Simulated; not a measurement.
# OsPdC5: a trial structure relaxed, part 3 of 3

The task: take a trial cell of OsPdC5 to zero force and stress.

DFT PBE, scalar-relativistic, plane waves, PAW. The steps go on from the part before.

## Step 4: Spin check on a coarse mesh

input.yaml reads:

```yaml
crystal:
  lattice:
    - [4.2720748867, 0.0, 0.0]
    - [0.0, 4.2720748867, 0.0]
    - [0.0, 0.0, 3.9761583425]
  atoms:
    - { symbol: Pd, position: [0.0, 0.0, 0.0], spin: 1.0 }
    - { symbol: Os, position: [0.5, 0.5, 0.5], spin: 1.0 }
    - { symbol: C, position: [0.5, 0.5, 0.0] }
    - { symbol: C, position: [0.0, 0.5, 0.3313325978] }
    - { symbol: C, position: [0.5, 0.0, 0.3313325978] }
    - { symbol: C, position: [0.0, 0.5, 0.6686674022] }
    - { symbol: C, position: [0.5, 0.0, 0.6686674022] }
basis:
  ecutwfc: 420
kpoints:
  mp_grid: { grid: [4, 4, 4] }
hamiltonian:
  xc: pbe
scf:
  occupations: { method: gaussian, width: 0.1 }
  lower_state_search: "off"
output:
  forces: true
  stress: true
  eigenvalues: true
  populations: true
magnetization:
  spin_polarized: true
```

Run with:

```
dft run input.yaml --threads 1 --pin off --max-ram 2560MiB --backend cpu --events-out ev --progress --plain --runs-dir out
```

Output, shortened:

```text
[...]
SCF converged after 23 iterations
Magnetization: -0.0002 μB (26.9999 up, 27.0001 down)
Absolute magnetization: 0.0002 μB (∫|ρ↑−ρ↓|, with the PAW one-centre terms)
Spin contamination: 0.0000 ħ² per cell (⟨S²⟩ above its minimum at these occupations)
[...]
Free energy (F): -19597.661925 eV
[...]
E sigma→0 (E₀):  -19597.647421 eV
Entropy (-TS):   -0.029008 eV (-4.144 meV/atom)
Fermi energy:    13.218363 eV
[...]
        0.000000       0.000000      -1.380188
  P = ⅓ Tr σ = -1.1128 GPa (-11.128 kbar)
--- Band table (eV; the first three rows and the last of 36) ---
[...]
--- Löwdin populations: 7 sites ---
  site symbol       q [e]    m [muB]
     0     Pd     16.9152    -0.0001
     1     Os     14.8358     0.0000
     2      C      4.2123    -0.0000
     3      C      4.4190    -0.0000
     4      C      4.4190    -0.0000
     5      C      4.4190    -0.0000
     6      C      4.4190    -0.0000
  spilling = 0.006682 (of n_electrons = 54.000000)
```

Wall time 27 s (1 thread of Intel Xeon at 2.50GHz (Skylake/Cascade Lake), shared host); peak memory 0.41 GiB.

Site by site:

```
atom  Löwdin electrons
 Pd1             16.92
 Os2             14.84
  C3              4.21
  C4              4.42
  C5              4.42
  C6              4.42
  C7              4.42
```

The Löwdin counts miss 0.36 of the 54 electrons, which the atomic orbitals do not span, so they are no charges.

The same cell is solved with trial moments on Os and Pd. The largest site moment that stays is 0.00 μB and the cell's total 0.00 μB. The workflow keeps spin only above 0.25 μB on a site, so the next run goes without spin.

## Step 5: Relaxation on the finer mesh

The end of the coarse run is made exact in the group found at a tolerance of 0.06 Å and reduced to its primitive cell.

input.yaml reads:

```yaml
crystal:
  lattice:
    - [4.2720748867, 0.0, 0.0]
    - [0.0, 4.2720748867, 0.0]
    - [0.0, 0.0, 3.9761583425]
  atoms:
    - { symbol: Pd, position: [0.0, 0.0, 0.0] }
    - { symbol: Os, position: [0.5, 0.5, 0.5] }
    - { symbol: C, position: [0.5, 0.5, 0.0] }
    - { symbol: C, position: [0.0, 0.5, 0.3313325978] }
    - { symbol: C, position: [0.5, 0.0, 0.3313325978] }
    - { symbol: C, position: [0.0, 0.5, 0.6686674022] }
    - { symbol: C, position: [0.5, 0.0, 0.6686674022] }
basis:
  ecutwfc: 420
kpoints:
  mp_grid: { grid: [10, 10, 10] }
hamiltonian:
  xc: pbe
scf:
  occupations: { method: gaussian, width: 0.1 }
output:
  forces: true
  stress: true
  eigenvalues: true
  write_density: true
  write_potential: true
  elf: true
  volumetric_format: npy
relax:
  adjacent_minimum: "off"
  f_tol: 0.01
  max_steps: 80
  cell: { stress_tol: 0.05 }
```

Run with:

```
dft run input.yaml --threads 1 --pin off --max-ram 2560MiB --backend cpu --events-out ev --progress --plain --runs-dir out
```

Output:

```text
Warning: RAYON_NUM_THREADS=1 ignored (pool sized by the plan → 1); use --threads N
[... 10 set-up lines as earlier in the session ...]
Crystal: 7 atoms, lattice volume = 72.567 Å³
Basis set: ecut = 420 eV, 1405 PW (Γ), exchange–correlation on 60×60×54 points (8 copies of the dense FFT grid, shifted against one another)
Bands: 34, of which v1, the nominal top of the filled ones, is band 27 counted from 1 (26 counted from 0)
[... 1 set-up line as earlier in the session ...]
Space group: P4/mmm (ITA 123), of the structure as read, at distance tolerance 4.2e-5 Å
k-points: 126 of 1000
[... 10 set-up lines as earlier in the session ...]
SCF iter   1: F=—  HF=-19597.710395 eV  |F-HF|=—  |Δ(HF+E_count)|=         —  Δρ=2.41e-2  dr2=5.68e-1  ethr=1.77e-3  ⟨swp⟩=5.4  Hψ=16679  notcnv=0
preconditioner: auto → Kerker (q_TF=auto, 2.597 Å⁻¹)  [metal: Δε(μ)=0.002 eV  Ē_g=7.917 eV  σ=0.100 eV  W_gap=0.01  n_scr=18 (ndim 8)  ℏωp=26.9 eV  f_vac=0.000  D(μ)=5.39/eV (n_scr^D=72)]
SCF iter   2: F=—  HF=-19597.672218 eV  |F-HF|=—  |Δ(HF+E_count)|=   3.82e-2  Δρ=9.88e-3  dr2=1.11e-1  ethr=1.05e-3  ⟨swp⟩=1.0  Hψ=5292  notcnv=0  defer=2
SCF iter   3: F=—  HF=-19597.661632 eV  |F-HF|=—  |Δ(HF+E_count)|=   1.06e-2  Δρ=2.54e-3  dr2=9.14e-3  ethr=2.05e-4  ⟨swp⟩=1.0  Hψ=4093  notcnv=0  defer=2
SCF iter   4: F=—  HF=-19597.660251 eV  |F-HF|=—  |Δ(HF+E_count)|=   1.38e-3  Δρ=5.57e-4  dr2=4.25e-4  ethr=1.69e-5  ⟨swp⟩=1.1  Hψ=4119  notcnv=0  defer=2
SCF iter   5: F=—  HF=-19597.660207 eV  |F-HF|=—  |Δ(HF+E_count)|=   4.42e-5  Δρ=1.81e-4  dr2=3.83e-5  ethr=7.87e-7  ⟨swp⟩=2.3  Hψ=6206  notcnv=0  defer=2
SCF iter   6: F=—  HF=-19597.660318 eV  |F-HF|=—  |Δ(HF+E_count)|=   1.11e-4  Δρ=6.19e-5  dr2=3.74e-6  ethr=7.09e-8  ⟨swp⟩=2.0  Hψ=4992  notcnv=0  defer=2
SCF iter   7: F=—  HF=-19597.660318 eV  |F-HF|=—  |Δ(HF+E_count)|=   3.41e-7  Δρ=2.34e-5  dr2=5.90e-7  ethr=6.92e-9  ⟨swp⟩=2.2  Hψ=5599  notcnv=0  defer=2
SCF iter   8: F=-19597.660318 eV  HF=-19597.660318 eV  |F-HF|=2.21e-9  |Δ(HF+E_count)|=   1.23e-7  Δρ=5.85e-6  dr2=3.59e-8  ethr=1.85e-10  ⟨swp⟩=12.5  Hψ=27915  notcnv=0
SCF 1 converged in 8 iterations: F = -19597.660318 eV  dr2 = 3.59e-8
relax step   1: F+E_penalty+E_count = -19597.66031824 eV  Δ(F+E_penalty+E_count) = +0.000e0 eV  max|allowed force component| = 1.664e-1 eV/Å  Δτ_max = 0.0000 Å  P = -0.062 GPa  Ω = 72.567 Å³  (8 SCF iters, dr2 threshold 1.00e-7 eV, accepted)
Crystal: 7 atoms, lattice volume = 72.394 Å³
[... 2 set-up lines as earlier in the session ...]
iter 1 solved again at ethr=3.00e-6 eV; its pass at ethr=3.10e-3 eV (dr2=1.62e-3 eV) is discarded
SCF iter   1: F=—  HF=-19597.661653 eV  |F-HF|=—  |Δ(HF+E_count)|=         —  Δρ=1.24e-3  dr2=1.67e-3  ethr=3.00e-6  ⟨swp⟩=1.2  Hψ=16230  notcnv=0
preconditioner: auto → Kerker (q_TF=auto, 2.598 Å⁻¹)  [metal: Δε(μ)=0.001 eV  Ē_g=7.897 eV  σ=0.100 eV  W_gap=0.01  n_scr=18 (ndim 8)  ℏωp=26.9 eV  f_vac=0.000  D(μ)=6.55/eV (n_scr^D=80)]
SCF iter   2: F=—  HF=-19597.661536 eV  |F-HF|=—  |Δ(HF+E_count)|=   1.16e-4  Δρ=4.91e-4  dr2=3.11e-4  ethr=3.00e-6  ⟨swp⟩=1.0  Hψ=4284  notcnv=0
SCF iter   3: F=—  HF=-19597.661606 eV  |F-HF|=—  |Δ(HF+E_count)|=   6.93e-5  Δρ=1.22e-4  dr2=2.30e-5  ethr=5.76e-7  ⟨swp⟩=1.1  Hψ=4297  notcnv=0
SCF iter   4: F=—  HF=-19597.661603 eV  |F-HF|=—  |Δ(HF+E_count)|=   3.05e-6  Δρ=3.09e-5  dr2=1.26e-6  ethr=4.27e-8  ⟨swp⟩=1.8  Hψ=4959  notcnv=0
iter 5 did not close the SCF: its close was put off for the readings that it lacked (scf_convergence_deferred on its scf_iter line)
SCF iter   5: F=-19597.661602 eV  HF=-19597.661603 eV  |F-HF|=4.51e-8  |Δ(HF+E_count)|=   1.90e-7  Δρ=8.45e-6  dr2=7.68e-8  ethr=2.33e-9  ⟨swp⟩=2.0  Hψ=5777  notcnv=0
SCF iter   6: F=-19597.661603 eV  HF=-19597.661603 eV  |F-HF|=1.34e-9  |Δ(HF+E_count)|=   1.01e-8  Δρ=2.80e-6  dr2=6.62e-9  ethr=1.42e-10  ⟨swp⟩=6.1  Hψ=25555  notcnv=0
SCF 2 converged in 6 iterations: F = -19597.661603 eV  dr2 = 6.62e-9
relax step   2: F+E_penalty+E_count = -19597.66160253 eV  Δ(F+E_penalty+E_count) = -1.284e-3 eV  max|allowed force component| = 1.091e-1 eV/Å  Δτ_max = 0.0014 Å  P = +0.087 GPa  Ω = 72.394 Å³  energy of the carried Pulay correction = +3.876e-4 eV  (6 SCF iters, dr2 threshold 7.00e-7 eV, accepted)
Crystal: 7 atoms, lattice volume = 72.294 Å³
iter 1 solved again at ethr=1.92e-6 eV; its pass at ethr=3.10e-3 eV (dr2=1.04e-3 eV) is discarded
SCF iter   1: F=—  HF=-19597.662404 eV  |F-HF|=—  |Δ(HF+E_count)|=         —  Δρ=1.25e-3  dr2=1.13e-3  ethr=1.92e-6  ⟨swp⟩=2.4  Hψ=18967  notcnv=0
preconditioner: auto → Kerker (q_TF=auto, 2.599 Å⁻¹)  [metal: Δε(μ)=0.004 eV  Ē_g=7.897 eV  σ=0.100 eV  W_gap=0.02  n_scr=18 (ndim 8)  ℏωp=26.9 eV  f_vac=0.000  D(μ)=6.40/eV (n_scr^D=80)]
SCF iter   2: F=—  HF=-19597.662240 eV  |F-HF|=—  |Δ(HF+E_count)|=   1.64e-4  Δρ=5.74e-4  dr2=2.29e-4  ethr=1.92e-6  ⟨swp⟩=1.0  Hψ=4284  notcnv=0
SCF iter   3: F=—  HF=-19597.662273 eV  |F-HF|=—  |Δ(HF+E_count)|=   3.35e-5  Δρ=1.01e-4  dr2=1.11e-5  ethr=4.24e-7  ⟨swp⟩=2.1  Hψ=5869  notcnv=0
iter 4 did not close the SCF: its close was put off for the readings that it lacked (scf_convergence_deferred on its scf_iter line)
SCF iter   4: F=-19597.662271 eV  HF=-19597.662271 eV  |F-HF|=1.24e-7  |Δ(HF+E_count)|=   2.06e-6  Δρ=2.21e-5  dr2=3.29e-7  ethr=2.05e-8  ⟨swp⟩=2.0  Hψ=5954  notcnv=0
iter 5 did not close the SCF: its close was put off for the readings that it lacked (scf_convergence_deferred on its scf_iter line)
SCF iter   5: F=-19597.662271 eV  HF=-19597.662271 eV  |F-HF|=2.69e-8  |Δ(HF+E_count)|=   2.60e-8  Δρ=5.11e-6  dr2=3.70e-8  ethr=6.09e-10  ⟨swp⟩=2.2  Hψ=5800  notcnv=0
SCF iter   6: F=-19597.662271 eV  HF=-19597.662271 eV  |F-HF|=6.95e-10  |Δ(HF+E_count)|=   2.49e-9  Δρ=1.23e-6  dr2=2.19e-9  ethr=6.86e-11  ⟨swp⟩=6.2  Hψ=23999  notcnv=0
SCF 3 converged in 6 iterations: F = -19597.662271 eV  dr2 = 2.19e-9
relax step   3: F+E_penalty+E_count = -19597.66227106 eV  Δ(F+E_penalty+E_count) = -6.685e-4 eV  max|allowed force component| = 2.622e-2 eV/Å  Δτ_max = 0.0019 Å  P = -0.174 GPa  Ω = 72.294 Å³  energy of the carried Pulay correction = +6.118e-4 eV  (6 SCF iters, dr2 threshold 7.00e-7 eV, accepted)
[... 12 lines left out ...]
relax step   4: F+E_penalty+E_count = -19597.66245333 eV  Δ(F+E_penalty+E_count) = -1.823e-4 eV  max|allowed force component| = 2.101e-3 eV/Å  Δτ_max = 0.0000 Å  P = +0.052 GPa  Ω = 72.228 Å³  energy of the carried Pulay correction = +7.595e-4 eV  (6 SCF iters, dr2 threshold 2.98e-7 eV, accepted)
[... 11 lines left out ...]
relax step   5: F+E_penalty+E_count = -19597.66240533 eV  Δ(F+E_penalty+E_count) = +4.800e-5 eV  max|allowed force component| = 1.125e-4 eV/Å  Δτ_max = 0.0001 Å  P = +0.000 GPa  Ω = 72.251 Å³  energy of the carried Pulay correction = +7.081e-4 eV  (6 SCF iters, accepted)
Initial wavefunctions: pseudopotential atomic-orbital guess (no wavefunctions were taken with the density)
iter 1 solved again at ethr=6.15e-8 eV; its pass at ethr=3.10e-3 eV (dr2=3.32e-5 eV) is discarded
SCF iter   1: F=—  HF=-19597.661630 eV  |F-HF|=—  |Δ(HF+E_count)|=         —  Δρ=1.93e-5  dr2=5.26e-8  ethr=6.15e-8  ⟨swp⟩=3.9  Hψ=28125  notcnv=0
preconditioner: auto → Kerker (q_TF=auto, 2.599 Å⁻¹)  [metal: Δε(μ)=0.002 eV  Ē_g=7.903 eV  σ=0.100 eV  W_gap=0.01  n_scr=18 (ndim 8)  ℏωp=26.9 eV  f_vac=0.000  D(μ)=6.40/eV (n_scr^D=80)]
SCF iter   2: F=—  HF=-19597.661733 eV  |F-HF|=—  |Δ(HF+E_count)|=   1.03e-4  Δρ=1.05e-5  dr2=1.32e-8  ethr=9.75e-11  ⟨swp⟩=2.7  Hψ=8122  notcnv=0
SCF iter   3: F=—  HF=-19597.661733 eV  |F-HF|=—  |Δ(HF+E_count)|=   2.60e-8  Δρ=1.67e-6  dr2=5.40e-10  ethr=2.44e-11  ⟨swp⟩=2.0  Hψ=6663  notcnv=0
iter 4 did not close the SCF: its close was put off for the readings that it lacked (scf_convergence_deferred on its scf_iter line)
SCF iter   4: F=-19597.661733 eV  HF=-19597.661733 eV  |F-HF|=2.91e-11  |Δ(HF+E_count)|=  4.98e-10  Δρ=4.76e-7  dr2=4.70e-11  ethr=1.00e-12  ⟨swp⟩=2.4  Hψ=7626  notcnv=0
iter 5 did not close the SCF: its close was put off for the readings that it lacked (scf_convergence_deferred on its scf_iter line)
SCF iter   5: F=-19597.661733 eV  HF=-19597.661733 eV  |F-HF|=0.00e0  |Δ(HF+E_count)|=  3.64e-11  Δρ=1.02e-7  dr2=4.64e-12  ethr=1.00e-12  ⟨swp⟩=1.0  Hψ=4284  notcnv=0
iter 6 did not close the SCF: its close was put off for the readings that it lacked (scf_convergence_deferred on its scf_iter line)
SCF iter   6: F=-19597.661733 eV  HF=-19597.661733 eV  |F-HF|=3.64e-12  |Δ(HF+E_count)|=    0.00e0  Δρ=2.27e-8  dr2=5.83e-13  ethr=1.00e-12  ⟨swp⟩=1.0  Hψ=4284  notcnv=0
iter 7 did not close the SCF: its close was put off for the readings that it lacked (scf_convergence_deferred on its scf_iter line)
SCF iter   7: F=-19597.661733 eV  HF=-19597.661733 eV  |F-HF|=0.00e0  |Δ(HF+E_count)|=  7.28e-12  Δρ=9.69e-9  dr2=9.26e-14  ethr=1.00e-12  ⟨swp⟩=1.0  Hψ=4284  notcnv=0
SCF iter   8: F=-19597.661733 eV  HF=-19597.661733 eV  |F-HF|=0.00e0  |Δ(HF+E_count)|=  3.64e-12  Δρ=3.55e-9  dr2=6.25e-15  ethr=1.00e-12  ⟨swp⟩=3.0  Hψ=13845  notcnv=0
SCF 6 converged in 8 iterations: F = -19597.661733 eV  dr2 = 6.25e-15
relax step   6: F+E_penalty+E_count = -19597.66173302 eV  Δ(F+E_penalty+E_count) = +6.723e-4 eV  max|allowed force component| = 9.189e-5 eV/Å  Δτ_max = 0.0000 Å  P = -0.012 GPa  Ω = 72.251 Å³  stress off target by 3.23e-2 GPa  SCF on the basis re-selected at this cell (its energy is not comparable with the rows above)  (8 SCF iters)
basis re-selected at this cell: Δ(F+E_penalty+E_count) = +6.723e-4 eV, ΔP = -0.012 GPa vs the last step (what re-selecting the basis moved, of the pressure what is left beyond the Pulay correction that the steps carried, after the strain that the cell walked since its last selection, with what the two solves' SCF thresholds leave and, on support functions, any second-order correction that the steps lacked; it is no measure of the basis error at this ecutwfc). This SCF's stress stands 3.23e-2 GPa from its target on what of the cell is left free (relax.cell.stress_tol is 5.00e-2 GPa) and its largest allowed force component is 9.19e-5 eV/Å (relax.f_tol is 1.00e-2 eV/Å): within both
SCF converged after 8 iterations
Free energy (F): -19597.661733 eV
Harris-Foulkes:  -19597.661733 eV  (|F-HF|=0.00e0)
Internal energy: -19597.629750 eV  (E = F + TS)
E sigma→0 (E₀):  -19597.645742 eV
Entropy (-TS):   -0.031983 eV (-4.569 meV/atom)
Fermi energy:    13.343468 eV
--- Per-component energies (eV) ---
  E_band       = -407.375161
  E_kinetic    = 1495.778042
  E_local      = -3990.913152  (includes V_loc(G=0)·N_el)
  E_nonlocal   = 355.834097
  E_hartree    = 1540.525576
  E_xc         = -667.287406
  E_vxc        = -782.181353  (∫ρ·V_xc dr)
  E_paw        = -13254.293957  (= ΣΔE_a)
  E_vpaw       = -566.944131  (= ΣTr[D̂ρ^β])
  E_aug_tail   = 0.000185  (compensation charges beyond the density's cutoff)
  E_ewald      = -5077.273135
  E_smearing   = -0.031983  (= −TS)
  E_closure    = 0.000000  (closes the sum)
  Σ components = -19597.661733   (vs F -19597.661733, Δ=0.00e0)
--- Forces (eV/Å), atoms counted from 1 ---
  atom   1  Pd    -0.00000000    -0.00000000     0.00000000
  atom   2  Os    -0.00000000    -0.00000000     0.00000000
  atom   3  C      0.00000000     0.00000000     0.00000000
  atom   4  C     -0.00000000     0.00000000    -0.00009189
  atom   5  C      0.00000000    -0.00000000    -0.00009189
  atom   6  C      0.00000000    -0.00000000     0.00009189
  atom   7  C     -0.00000000     0.00000000     0.00009189
  max |Σ_I F_I| component: 1.39e-17 eV/Å
--- Stress (GPa, compression-positive) ---
       -0.001495      -0.000000       0.000000
       -0.000000      -0.001495       0.000000
        0.000000       0.000000      -0.032322
  P = ⅓ Tr σ = -0.0118 GPa (-0.118 kbar)
--- Band table (eV; the first three rows and the last of 126) ---
  k-point 0: bands = ["-73.7654", "-70.8528", "-36.5726", "-36.5726", "-36.5686", "-33.3069", "-33.2196", "-33.2196", "-3.1253", "-1.7252", "1.2493", "7.0544", "7.3008", "7.3008", "8.3040", "8.9187", "8.9187", "8.9191", "9.5865", "10.2147", "10.6987", "10.6987", "10.9956", "10.9956", "11.1658", "11.7379", "13.0123", "13.2145", "13.7176", "13.7176", "14.2735", "15.0918", "18.9743", "18.9743"]
  k-point 1: bands = ["-73.7654", "-70.8528", "-36.5726", "-36.5726", "-36.5688", "-33.3071", "-33.2195", "-33.2195", "-3.0843", "-1.7119", "1.2926", "6.7398", "7.2834", "7.2834", "7.8742", "8.7590", "8.7590", "9.2782", "10.0926", "10.2475", "10.5852", "10.5852", "11.1951", "11.2859", "11.2859", "11.7016", "12.4645", "13.0180", "13.9216", "13.9216", "14.2598", "15.5786", "18.6660", "18.6660"]
  k-point 2: bands = ["-73.7654", "-70.8528", "-36.5726", "-36.5726", "-36.5693", "-33.3078", "-33.2193", "-33.2193", "-2.9735", "-1.6764", "1.4047", "6.2283", "7.2263", "7.2406", "7.2406", "8.4155", "8.4155", "9.7164", "10.3424", "10.4748", "10.4748", "10.9547", "11.0836", "11.5976", "11.6501", "11.8351", "11.8351", "13.0316", "14.2193", "14.4386", "14.4386", "16.1464", "17.9199", "17.9199"]
  k-point 125: bands = ["-73.7654", "-70.8528", "-36.5734", "-36.5734", "-36.5704", "-33.3097", "-33.2230", "-33.2230", "-1.3133", "-1.3133", "2.9879", "4.3247", "4.3247", "4.7641", "6.3406", "6.5719", "6.7938", "10.1894", "10.1894", "10.7516", "11.2151", "11.2852", "11.6516", "12.0893", "12.0893", "12.1251", "13.8817", "14.0573", "14.0573", "15.7081", "15.7081", "16.2422", "16.5171", "19.3424"]
--- Relaxed structure (5 steps of the walk, 5 accepted, 1 SCFs on fresh bases) ---
  F+E_penalty+E_count = -19597.66173302 eV   max|allowed force component| = 9.189e-5 eV/Å   (the final SCF, on the basis selected at the relaxed cell)
  cell:  # Å, volume = 72.2510 Å³
    - [4.263528422355416, -1.849283482804823e-33, -3.9451335817980365e-33]
    - [-1.849283482804823e-33, 4.263528422355416, -2.564339762822688e-33]
    - [-3.6718634901225524e-33, -2.38671399995707e-33, 3.974712919398243]
  atoms:
    - { symbol: Pd, position: [-8.545809121427202e-35, -2.3702871466595335e-36, 8.034197793560879e-21] }
    - { symbol: Os, position: [0.5, 0.5, 0.5] }
    - { symbol: C, position: [0.5, 0.5, 8.034197793560879e-21] }
    - { symbol: C, position: [-6.988561838593524e-35, 0.5, 0.3305264650771851] }
    - { symbol: C, position: [0.5, 1.7217011115039785e-37, 0.3305264650771851] }
    - { symbol: C, position: [1.1044182566127335e-34, 0.5, 0.6694735349228149] }
    - { symbol: C, position: [0.5, 1.7217011115026956e-37, 0.6694735349228149] }
```

Wall time 3.3 min (1 thread of Intel Xeon at 2.50GHz (Skylake/Cascade Lake), shared host); peak memory 0.55 GiB.

The steps of the relaxation:

| step | E - E(step 1) (eV/cell) | largest force component (eV/Å) | pressure (GPa) | volume (Å³) |
| --- | --- | --- | --- | --- |
| 1 | 0.0000 | 0.1664 | -0.06 | 72.57 |
| 2 | -0.0013 | 0.1091 | 0.09 | 72.39 |
| 3 | -0.0020 | 0.0262 | -0.17 | 72.29 |
| 4 | -0.0021 | 0.0021 | 0.05 | 72.23 |
| 5 | -0.0021 | 0.0001 | 0.00 | 72.25 |
| 6 | -0.0014 | 0.0001 | -0.01 | 72.25 |

Step 1 is the start. Step 6 repeats the geometry before it on a plane-wave basis chosen anew for that cell, so its energy need not be comparable with the rows above.

|  | before | after | change |
| --- | --- | --- | --- |
| a (Å) | 4.272 | 4.264 | -0.2 % |
| b (Å) | 4.272 | 4.264 | -0.2 % |
| c (Å) | 3.976 | 3.975 | 0.0 % |
| volume (Å³/atom) | 10.37 | 10.32 | -0.4 % |
| shortest distance (Å) | 1.341 | 1.347 | +0.4 % |
| space group (0.01 Å) | P4/mmm | P4/mmm | same |

Forces and stress were held to the start's 16 operations: a distortion of lower symmetry was not tested.

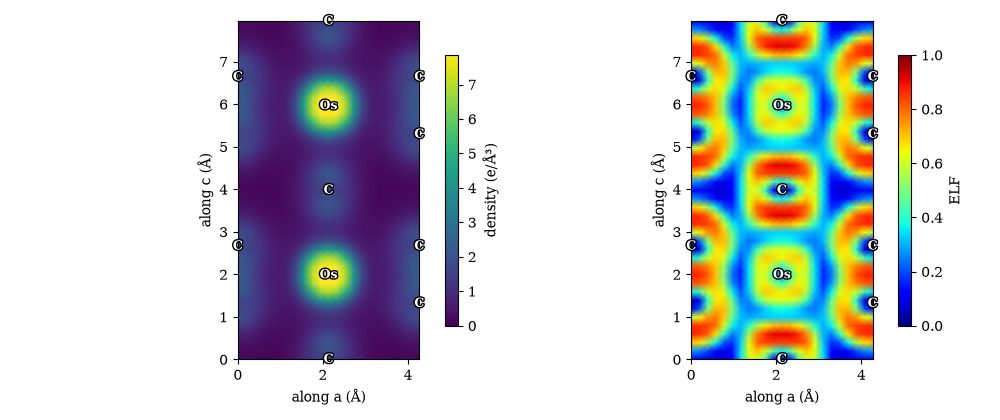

Density (left) and ELF (right) in a lattice plane of the grid's cell (edges 4.26 and 3.97 Å, at 0.500 of the third edge), which holds Os and C. Only atoms in the plane are labelled. Both are smooth fields of the valence electrons: close to the nuclei they are not physical.

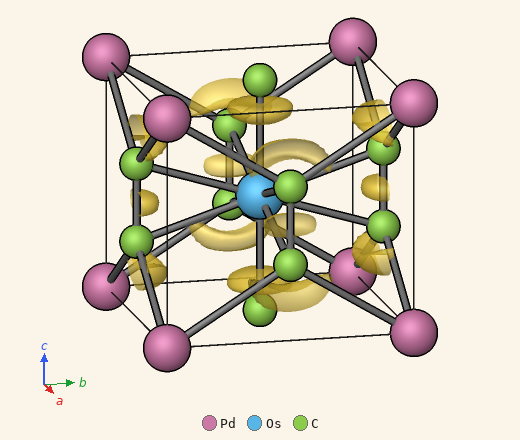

Surface of ELF = 0.82, drawn in one cell.

Maxima of ELF outside the ion cores: 0.91 in the shell around C, 0.6 Å from C; 0.88 on the C–C line, 0.7 Å from C.

## Step 6: Summary of results

This closing draws on all 3 parts. Changes of volume or cell count from the first structure of part 1.

```
                              quantity                                                                      value
symmetry at the end (tolerance 0.05 Å)                                               space group P4/mmm (No. 123)
                     conventional cell  a = 4.264 Å, b = 4.264 Å, c = 3.975 Å, α = 90.00°, β = 90.00°, γ = 90.00°
                                volume                                                              10.32 Å³/atom
              energy over the elements                                                              +2.07 eV/atom
                       gap on the mesh                                                               none (metal)
```

In words: The space group P4/mmm (No. 123) is kept, and the volume per atom shrinks by 15.9 % from the first guess. The formation energy is positive, so the separate elements lie lower. No finished test with a distortion of lower symmetry is shown, so the end may be a saddle point. The runs treat Os without spin-orbit coupling. Other magnetic orders were not searched.
